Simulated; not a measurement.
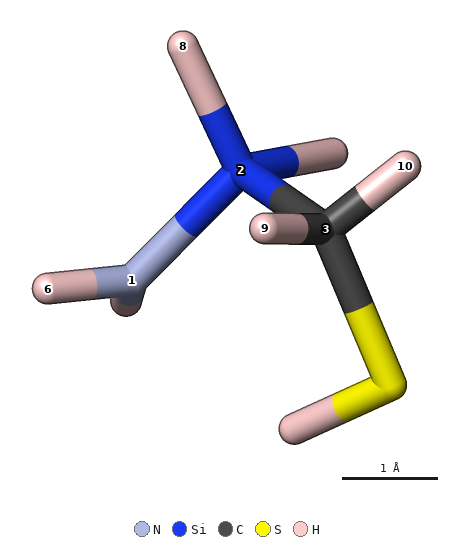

Figure 1. The input geometry (stick view, seen at an oblique angle; atoms are numbered from 1 in the order of the input).

## Run report: CH₇NSSi, molecular dynamics

- system: CH₇NSSi, SMILES N[SiH2]CS
- method: RKS BLYP-d3bj/6-31G*

The geometry comes from this level: PBE0-D4/def2-TZVP. Figures and captions count atoms from 1; the log counts them from 0 in places.

The input
```yaml
crystal:
  periodic: [false, false, false]
  atoms:
    - {symbol: N, position_ang: [-1.328088, 0.889287, -0.070127]}
    - {symbol: Si, position_ang: [0.263688, 0.551062, -0.632703]}
    - {symbol: C, position_ang: [1.097887, -0.697922, 0.489629]}
    - {symbol: S, position_ang: [0.070773, -2.172166, 0.711461]}
    - {symbol: H, position_ang: [-2.089448, 0.920148, -0.727164]}
    - {symbol: H, position_ang: [-1.488309, 1.518104, 0.699778]}
    - {symbol: H, position_ang: [0.120183, -0.015833, -1.996656]}
    - {symbol: H, position_ang: [1.134357, 1.763880, -0.675022]}
    - {symbol: H, position_ang: [1.365174, -0.262519, 1.456387]}
    - {symbol: H, position_ang: [2.026451, -1.028002, 0.015639]}
    - {symbol: H, position_ang: [-1.107468, -1.522939, 0.749277]}
basis:
  gaussian: {orbitals: "6-31G*"}
hamiltonian: {xc: {name: BLYP}, dispersion: d3bj}
md: {timestep: 0.5 fs, n_steps: 20, ensemble: nvt_langevin, temperature: 700, initial_velocities: maxwell_boltzmann, friction: 0.01, seed: 865}
```

Run on 4 threads of AMD EPYC, 15 GiB of memory available, shared host.

Run as:
```bash
dft run in.yaml --threads 4 --pin off --events-out ev --progress --plain --max-ram 10444MiB
```

What the program printed
```
Functional definition: BLYP
  name "BLYP"
  cite "Becke, Phys. Rev. A 38, 3098 (1988) doi:10.1103/PhysRevA.38.3098"
  cite "Lee, Yang & Parr, Phys. Rev. B 37, 785 (1988) doi:10.1103/PhysRevB.37.785"
  parameter beta = 0.0042
  parameter a = 0.04918
  parameter b = 0.132
  parameter c = 0.2533
  parameter d = 0.349
  exchange = b88_x(beta = beta)
  correlation = lyp_c(a = a, b = b, c = c, d = d)
1079 factors; their error is unknown
mean field evaluation 1: about -21339.5415 eV, gradient 7.6e1 eV
mean field evaluation 2: about -21304.7372 eV, gradient 1.3e2 eV
mean field evaluation 4: about -21351.5073 eV, gradient 1.1e1 eV
mean field evaluation 8: about -21351.8213 eV, gradient 1.9e-1 eV
mean field evaluation 16: about -21351.7474 eV, gradient 1.7e-4 eV
mean field -21351.74735804 eV, -784.6622426737 hartree, gradient 6.7e-5 eV, S^2 0.000000; 0 other end points of the search recorded, 0 dependent functions left out
the calculation of the forces begins
reference -21351.74768510 eV, -784.6622546930 hartree; 25, 25 occupied and 57, 57 virtual orbitals, 1079 factors
md step     0: t =     0.00 fs  T =   636.4 K  F+E_penalty+E_count = -21352.31221490 eV  E_kin = 0.904820 eV  (27 SCF iters)
these checks for a lower state are left out or cut short: starts, cluster_reference, orbital_swaps, neighbouring_geometries, increment
1079 factors; their error is unknown
mean field -21351.72857098 eV, -784.6615522622 hartree, gradient 1.1e-5 eV, S^2 0.000000; 0 other end points of the search recorded, 0 dependent functions left out
[... from here on the field's lines of each further geometry are left out, up to the last ...]
md step     1: t =     0.50 fs  T =   620.1 K  F+E_penalty+E_count = -21352.29371918 eV  E_kin = 0.881663 eV  (30 SCF iters)
md step     2: t =     1.00 fs  T =   611.9 K  F+E_penalty+E_count = -21352.24805053 eV  E_kin = 0.870014 eV  (30 SCF iters)
md step     3: t =     1.50 fs  T =   551.6 K  F+E_penalty+E_count = -21352.19256829 eV  E_kin = 0.784361 eV  (31 SCF iters)
md step     4: t =     2.00 fs  T =   505.4 K  F+E_penalty+E_count = -21352.15249149 eV  E_kin = 0.718571 eV  (30 SCF iters)
md step     5: t =     2.50 fs  T =   524.5 K  F+E_penalty+E_count = -21352.13527201 eV  E_kin = 0.745710 eV  (30 SCF iters)
md step     6: t =     3.00 fs  T =   519.4 K  F+E_penalty+E_count = -21352.13136826 eV  E_kin = 0.738461 eV  (30 SCF iters)
md step     7: t =     3.50 fs  T =   549.0 K  F+E_penalty+E_count = -21352.12095240 eV  E_kin = 0.780642 eV  (31 SCF iters)
md step     8: t =     4.00 fs  T =   499.3 K  F+E_penalty+E_count = -21352.09436478 eV  E_kin = 0.709997 eV  (30 SCF iters)
md step     9: t =     4.50 fs  T =   451.7 K  F+E_penalty+E_count = -21352.05380266 eV  E_kin = 0.642323 eV  (30 SCF iters)
md step    10: t =     5.00 fs  T =   414.3 K  F+E_penalty+E_count = -21352.00247383 eV  E_kin = 0.589035 eV  (30 SCF iters)
md step    11: t =     5.50 fs  T =   392.6 K  F+E_penalty+E_count = -21351.95274414 eV  E_kin = 0.558261 eV  (31 SCF iters)
md step    12: t =     6.00 fs  T =   387.0 K  F+E_penalty+E_count = -21351.91563402 eV  E_kin = 0.550198 eV  (31 SCF iters)
md step    13: t =     6.50 fs  T =   348.1 K  F+E_penalty+E_count = -21351.89998322 eV  E_kin = 0.494957 eV  (31 SCF iters)
md step    14: t =     7.00 fs  T =   349.2 K  F+E_penalty+E_count = -21351.90749822 eV  E_kin = 0.496570 eV  (32 SCF iters)
md step    15: t =     7.50 fs  T =   353.5 K  F+E_penalty+E_count = -21351.92609519 eV  E_kin = 0.502607 eV  (31 SCF iters)
md step    16: t =     8.00 fs  T =   379.9 K  F+E_penalty+E_count = -21351.94820396 eV  E_kin = 0.540108 eV  (31 SCF iters)
md step    17: t =     8.50 fs  T =   455.5 K  F+E_penalty+E_count = -21351.96284751 eV  E_kin = 0.647609 eV  (28 SCF iters)
md step    18: t =     9.00 fs  T =   460.3 K  F+E_penalty+E_count = -21351.95319001 eV  E_kin = 0.654535 eV  (31 SCF iters)
md step    19: t =     9.50 fs  T =   479.1 K  F+E_penalty+E_count = -21351.92112255 eV  E_kin = 0.681258 eV  (31 SCF iters)
the calculation of the forces begins
reference -21351.31938805 eV, -784.6465150668 hartree; 25, 25 occupied and 57, 57 virtual orbitals, 1079 factors
1079 factors; their error is unknown
mean field evaluation 192: about -21351.3191 eV, gradient 1.7e-2 eV
mean field -21351.31906169 eV, -784.6465030732 hartree, gradient 2.1e-5 eV, S^2 0.000000; 1 other end points of the search recorded, 0 dependent functions left out
the calculation of the forces begins
reference -21351.31938805 eV, -784.6465150668 hartree; 25, 25 occupied and 57, 57 virtual orbitals, 1079 factors
md step    20: t =    10.00 fs  T =   451.6 K  F+E_penalty+E_count = -21351.87989768 eV  E_kin = 0.642176 eV  (28 SCF iters)
```

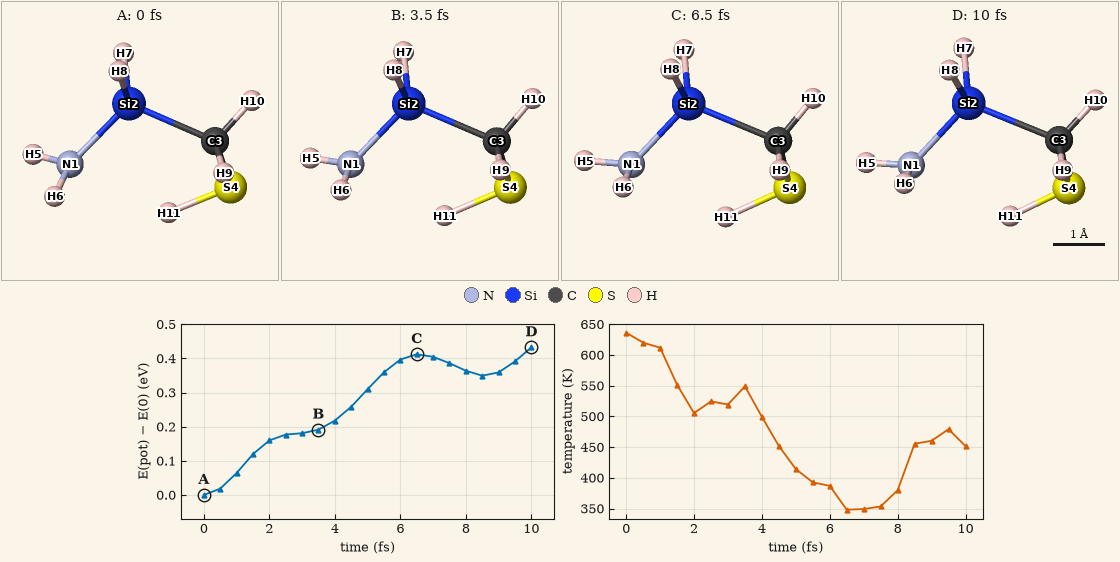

Figure 2. Frames of the molecular dynamics (ball-and-stick, seen at a tilt) above the curves, on which the letters mark them. The trajectory kept here has 21 frames over 10 fs. The temperature starts at 636 K, ranges from 348 to 636 K and averages 406 K over the second half. The potential energy ends 0.432 eV above its first value. After an unweighted best fit of the last frame on the first, the root-mean-square displacement is 0.15 Å, and H6 has moved furthest (0.30 Å).

```
Total energy: -21351.88022404 eV, -784.6671254094 hartree
Atom 0 at    -1.345707     0.824707    -0.023759 Å, force     1.222059    -0.671469     0.830944 eV/Å
Atom 1 at     0.243320     0.541425    -0.679823 Å, force     0.269102    -0.925316    -1.913203 eV/Å
Atom 2 at     1.218189    -0.724230     0.437498 Å, force    -1.696851     1.010950    -0.472999 eV/Å
Atom 3 at     0.043707    -2.163823     0.728773 Å, force     2.045807    -1.087444    -0.111446 eV/Å
Atom 4 at    -2.192949     1.112965    -0.455142 Å, force    -0.825285     0.086406    -1.069321 eV/Å
Atom 5 at    -1.088991     1.547416     0.613653 Å, force    -0.477481     1.077876     1.430126 eV/Å
Atom 6 at     0.066666    -0.028002    -2.085603 Å, force     0.176899     0.051007     0.475233 eV/Å
Atom 7 at     0.987344     1.841614    -0.869363 Å, force     0.109496    -0.073977     0.282145 eV/Å
Atom 8 at     1.513249    -0.183396     1.336956 Å, force     0.175421    -0.263713     0.605064 eV/Å
Atom 9 at     2.101511    -1.074853    -0.077760 Å, force     0.410501    -0.353489    -0.276678 eV/Å
Atom 10 at    -1.037034    -1.471465     0.935514 Å, force    -1.409668     1.149169     0.220135 eV/Å
Dipole moment:    -0.088555     0.579975     0.070954 e Å
```

Trajectory as extended XYZ (Å, eV, eV/Å), 9 of the 21 frames kept, from step=0 to step=20
```
11
Properties=species:S:1:pos:R:3:forces:R:3 step=0 time_fs=0.0 energy=-21352.31222 temperature=636.4
N    -1.3281    0.8893   -0.0701   -0.1760  -0.2847   0.1445
Si    0.2637    0.5511   -0.6327    0.4168   0.2140  -0.3637
C     1.0979   -0.6979    0.4896    0.2874   0.3298  -0.0123
S     0.0708   -2.1722    0.7115   -0.0697  -1.0664   0.1308
H    -2.0894    0.9201   -0.7272   -0.4485   0.0199  -0.3681
H    -1.4883    1.5181    0.6998   -0.0980   0.3715   0.4494
H     0.1202   -0.0158   -1.9967   -0.0261  -0.0586  -0.1540
H     1.1344    1.7639   -0.6750    0.1467   0.1615  -0.0330
H     1.3652   -0.2625    1.4564    0.1285   0.1477   0.2885
H     2.0265   -1.0280    0.0156    0.2890  -0.0781  -0.1061
H    -1.1075   -1.5229    0.7493   -0.4503   0.2434   0.0240
11
Properties=species:S:1:pos:R:3:forces:R:3 step=2 time_fs=1.0 energy=-21352.24805 temperature=611.9
N    -1.3302    0.8832   -0.0683    1.3749  -0.5910   1.1468
Si    0.2604    0.5521   -0.6351    0.5096   0.0602  -0.5476
C     1.1063   -0.7036    0.4890    0.3238   0.4829  -0.4907
S     0.0693   -2.1727    0.7140   -0.6163  -0.5968   0.2230
H    -2.0832    0.9403   -0.6787   -1.8456   0.1373  -1.5168
H    -1.4152    1.5245    0.6922   -0.2856   0.6501   0.7814
H     0.1217   -0.0082   -1.9988   -0.0309  -0.1087  -0.2188
H     1.1118    1.7826   -0.7052    0.1297   0.0843   0.0522
H     1.3765   -0.2243    1.4288    0.1770   0.0161   0.5204
H     2.0381   -1.0274   -0.0039    0.0251  -0.0312   0.0668
H    -1.1340   -1.5017    0.7665    0.2381  -0.1033  -0.0166
11
Properties=species:S:1:pos:R:3:forces:R:3 step=5 time_fs=2.5 energy=-21352.13527 temperature=524.5
N    -1.3323    0.8712   -0.0632    2.0153  -0.4463   1.9705
Si    0.2561    0.5526   -0.6390    0.5930  -0.1642  -0.7449
C     1.1206   -0.7124    0.4877    0.3834   0.8385  -0.8233
S     0.0666   -2.1729    0.7171   -1.0590  -0.1233   0.3421
H    -2.1026    0.9723   -0.6301   -2.2972   0.3337  -1.7716
H    -1.3107    1.5398    0.6909   -0.5078   0.4433   0.5105
H     0.1174    0.0004   -1.9971   -0.0171  -0.2004  -0.3760
H     1.0785    1.8053   -0.7423    0.1330   0.0153   0.1513
H     1.3984   -0.1760    1.3982    0.1453  -0.2462   0.5838
H     2.0603   -1.0202   -0.0252   -0.3045  -0.0325   0.2482
H    -1.1655   -1.4759    0.7952    0.9155  -0.4179  -0.0906
11
Properties=species:S:1:pos:R:3:forces:R:3 step=8 time_fs=4.0 energy=-21352.09437 temperature=499.3
N    -1.3291    0.8582   -0.0558    0.0838   0.7283   1.6846
Si    0.2525    0.5520   -0.6452    0.7143  -0.3653  -1.0881
C     1.1383   -0.7200    0.4823    0.2240   1.1810  -0.8261
S     0.0621   -2.1730    0.7198   -1.1362   0.1400   0.3994
H    -2.1624    1.0130   -0.6069   -0.1385   0.1125  -0.2701
H    -1.2190    1.5694    0.6998   -0.8158  -0.4112  -0.4190
H     0.1104    0.0037   -2.0078    0.0147  -0.2233  -0.3321
H     1.0493    1.8232   -0.7822    0.1387  -0.0513   0.2311
H     1.4196   -0.1491    1.3807    0.0988  -0.4899   0.4494
H     2.0766   -1.0154   -0.0467   -0.4172  -0.0909   0.3266
H    -1.1828   -1.4598    0.8235    1.2333  -0.5298  -0.1556
11
Properties=species:S:1:pos:R:3:forces:R:3 step=10 time_fs=5.0 energy=-21352.00247 temperature=414.3
N    -1.3277    0.8498   -0.0513   -1.0445   1.4769   1.5051
Si    0.2508    0.5508   -0.6498    0.7965  -0.3931  -1.3236
C     1.1511   -0.7243    0.4763   -0.0487   1.4570  -0.5782
S     0.0588   -2.1724    0.7223   -0.9998   0.1870   0.4090
H    -2.2041    1.0439   -0.5943    1.1697  -0.1568   0.4617
H    -1.1744    1.5868    0.7029   -0.9976  -0.8642  -0.8375
H     0.1079    0.0022   -2.0182    0.0324  -0.2078  -0.2397
H     1.0374    1.8353   -0.8061    0.0964  -0.1546   0.2760
H     1.4348   -0.1358    1.3750    0.0484  -0.6904   0.2260
H     2.0794   -1.0161   -0.0605   -0.2945  -0.1633   0.2828
H    -1.1823   -1.4574    0.8425    1.2417  -0.4908  -0.1816
11
Properties=species:S:1:pos:R:3:forces:R:3 step=12 time_fs=6.0 energy=-21351.91563 temperature=387.0
N    -1.3286    0.8423   -0.0470   -1.5501   1.9145   1.4284
Si    0.2496    0.5496   -0.6547    0.8016  -0.4703  -1.6210
C     1.1655   -0.7280    0.4690   -0.4190   1.7246  -0.2292
S     0.0554   -2.1715    0.7239   -0.6741   0.1235   0.3921
H    -2.2339    1.0705   -0.5771    1.8735  -0.3739   0.7518
H    -1.1410    1.5975    0.6983   -1.1186  -1.0772  -0.9708
H     0.1057   -0.0031   -2.0353    0.0564  -0.1376  -0.0285
H     1.0281    1.8438   -0.8273    0.0615  -0.2263   0.3108
H     1.4477   -0.1245    1.3727    0.0067  -0.8956  -0.0397
H     2.0810   -1.0214   -0.0710   -0.0865  -0.2352   0.1921
H    -1.1681   -1.4607    0.8636    1.0486  -0.3463  -0.1861
11
Properties=species:S:1:pos:R:3:forces:R:3 step=15 time_fs=7.5 energy=-21351.92609 temperature=353.5
N    -1.3330    0.8348   -0.0395   -1.2617   1.7158   1.2651
Si    0.2465    0.5476   -0.6623    0.7302  -0.6525  -1.9420
C     1.1860   -0.7305    0.4570   -0.9761   1.8318   0.0697
S     0.0505   -2.1690    0.7262    0.1654  -0.1949   0.2881
H    -2.2422    1.0982   -0.5342    1.7594  -0.4796   0.4922
H    -1.1081    1.5920    0.6715   -1.1005  -0.7506  -0.4915
H     0.0974   -0.0147   -2.0592    0.0951  -0.0242   0.2630
H     1.0163    1.8481   -0.8485    0.0339  -0.2487   0.3283
H     1.4712   -0.1263    1.3645   -0.0109  -0.9542  -0.1572
H     2.0843   -1.0376   -0.0787    0.2212  -0.3200  -0.0068
H    -1.1250   -1.4685    0.8872    0.3438   0.0772  -0.1090
11
Properties=species:S:1:pos:R:3:forces:R:3 step=18 time_fs=9.0 energy=-21351.95319 temperature=460.3
N    -1.3402    0.8289   -0.0311    0.0314   0.4481   0.9657
Si    0.2435    0.5445   -0.6718    0.5312  -0.8184  -2.0286
C     1.2054   -0.7283    0.4453   -1.4904   1.4956  -0.0880
S     0.0466   -2.1657    0.7278    1.3300  -0.7472   0.0757
H    -2.2161    1.1090   -0.4827    0.4102  -0.2438  -0.3808
H    -1.0949    1.5671    0.6304   -0.7634   0.3111   0.6694
H     0.0787   -0.0245   -2.0770    0.1473   0.0424   0.4375
H     1.0040    1.8462   -0.8645    0.0328  -0.2016   0.3181
H     1.4969   -0.1541    1.3486    0.0687  -0.6355   0.1749
H     2.0905   -1.0579   -0.0806    0.4394  -0.3783  -0.2128
H    -1.0706   -1.4749    0.9127   -0.7372   0.7275   0.0689
11
Properties=species:S:1:pos:R:3:forces:R:3 step=20 time_fs=10.0 energy=-21351.87990 temperature=451.6
N    -1.3457    0.8247   -0.0238    1.2221  -0.6715   0.8309
Si    0.2433    0.5414   -0.6798    0.2691  -0.9253  -1.9132
C     1.2182   -0.7242    0.4375   -1.6969   1.0110  -0.4730
S     0.0437   -2.1638    0.7288    2.0458  -1.0874  -0.1114
H    -2.1929    1.1130   -0.4551   -0.8253   0.0864  -1.0693
H    -1.0890    1.5474    0.6137   -0.4775   1.0779   1.4301
H     0.0667   -0.0280   -2.0856    0.1769   0.0510   0.4752
H     0.9873    1.8416   -0.8694    0.1095  -0.0740   0.2821
H     1.5132   -0.1834    1.3370    0.1754  -0.2637   0.6051
H     2.1015   -1.0749   -0.0778    0.4105  -0.3535  -0.2767
H    -1.0370   -1.4715    0.9355   -1.4097   1.1492   0.2201
```

Summary

```json
{"quantity": "outcome", "value": "finished"}
{"quantity": "mean temperature over the second half", "value": "406 K"}
{"quantity": "trajectory", "value": "20 steps, 10 fs"}
{"quantity": "ensemble", "value": "nvt_langevin"}
{"quantity": "temperature in the input", "value": "700 K"}
{"quantity": "time step", "value": "0.5 fs"}
{"quantity": "potential energy (last step)", "value": "−21351.8802 eV"}
{"quantity": "mean-field energy (last step)", "value": "−21351.3194 eV"}
{"quantity": "dispersion energy (last step)", "value": "−0.5608 eV"}
{"quantity": "SCF solution under orbital rotations (last step)", "value": "stable"}
{"quantity": "largest force (length of the vector) (last step)", "value": "2.320 eV/Å"}
{"quantity": "dipole moment (last step)", "value": "2.84 D"}
{"quantity": "wall time", "value": "7.5 s (CPU time 26 s)"}
{"quantity": "peak memory", "value": "0.15 GiB"}
```

So short a trajectory is not equilibrated. The logged temperature at the start can lie below the typed one, since it is counted over all degrees of freedom. The temperature stays far from the 700 K of the thermostat over the second half: the run isn't equilibrated.
